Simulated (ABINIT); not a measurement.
# Te: electron bands

Tellurium (Te) in the trigonal space group P3₁21, a = 4.454 Å and c = 5.924 Å. The bands below were computed with PBE in ABINIT (a plane-wave cutoff of 1061 eV). Dots are the computed points. Zero is the top of the valence band.

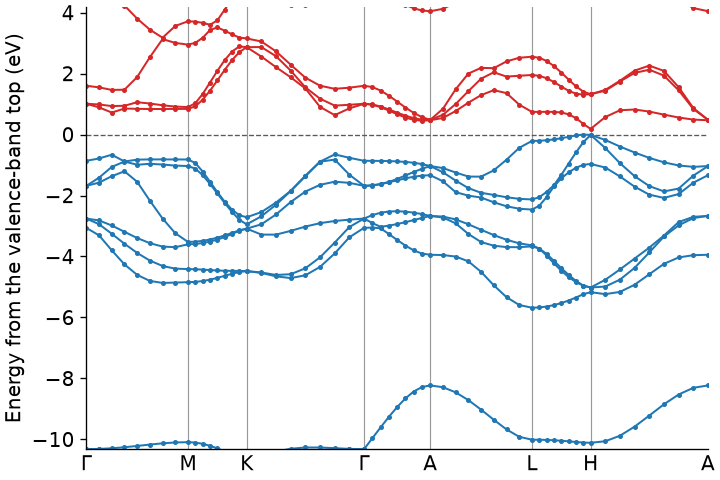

On the lines shown, the highest filled state is between H and L (about 12 % of the way from H), the lowest empty one at H. The gap between them is 0.18 eV and indirect; the smallest vertical gap is 0.20 eV, at H. The uppermost set of filled bands, six in number, spans 5.7 eV on these lines. Spin–orbit coupling is left out; with Te in the crystal it would split and shift some of these bands, gaps included.

```
point  highest filled (eV)  lowest empty (eV)  difference (eV)
    Γ                −0.86               1.01             1.87
    M                −0.82               0.84             1.66
    K                −2.71               2.87             5.58
    A                −1.03               0.47             1.50
    L                −0.21               0.74             0.95
    H                −0.01               0.18             0.20
```

Wall times in the study that this comes from, which may hold more runs than are used here (ABINIT, PBE, Te, 3 atoms, cutoff 39 Ha), all on 8 MPI ranks of Arm Neoverse V1, shared host:

| run | k-mesh | wall time |
| --- | --- | --- |
| SCF | 6×6×4 | 51 s |
| bands | – | 69 s |

Each time is that of one step. Some steps read the files of earlier runs, which need not all be listed here.
